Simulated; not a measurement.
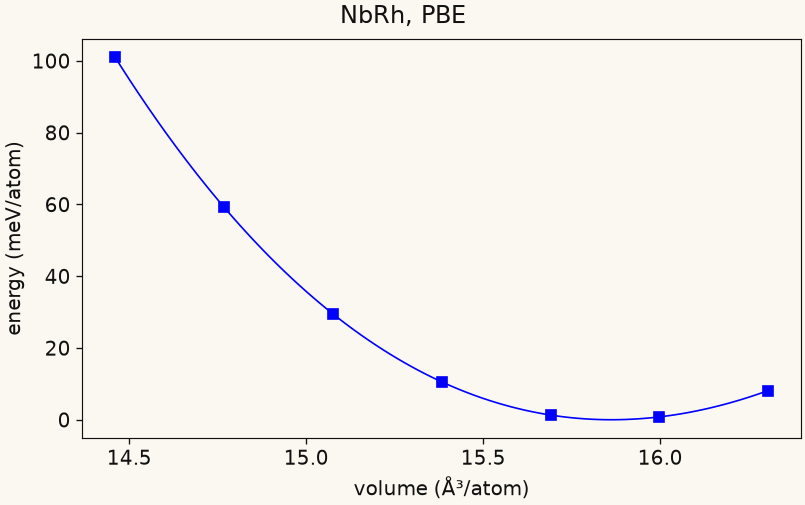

The picture above shows the energy against volume for NbRh, space group P4/mmm (No. 123).

Structure:
```xyz
2
Lattice="2.8420 0.0000 0.0000 0.0000 2.8420 0.0000 0.0000 0.0000 3.8090" Properties=species:S:1:pos:R:3 pbc="T T T"
Rh    1.4210    1.4210    1.9045
Nb    0.0000    0.0000    0.0000
```

How it was computed, with an electronic-structure code: all-electron LAPW DFT, no spin polarisation; energies at scaled volumes of the given cell, shape and fractions fixed, counted from the fit's minimum, third-order Birch-Murnaghan fit. Level: PBE.

| setting | value |
| --- | --- |
| k mesh | 9×9×7 |
| occupations | Fermi–Dirac |
| smearing width | 0.05 eV |
| potentials | all electron LAPW, scalar relativistic |
| program settings | basis error eV/atom 0.0005 |

From this curve and the settings, what does the calculation give for the pressure at the same points?

The pressure falls from 25.11 GPa at volume 14.46 Å³/atom to −5.72 GPa at 16.31 Å³/atom, and changes sign near 15.87 Å³/atom.

```
volume (Å³/atom)  pressure (GPa)
           14.46           25.11
           14.77           18.52
           15.07           12.60
           15.38            7.26
           15.69            2.47
           16.00           -1.85
           16.31           -5.72
```

Note: shape and atomic fractions are frozen while scaling, which makes layered, chain and framework solids too stiff.

The PBE equation of state behind this (2 atoms in its input) needed 5.1 min of wall time on one thread of Intel Xeon at 2.5 GHz (Skylake/Cascade Lake). The host was shared, so the time is rough. The program was a development build.
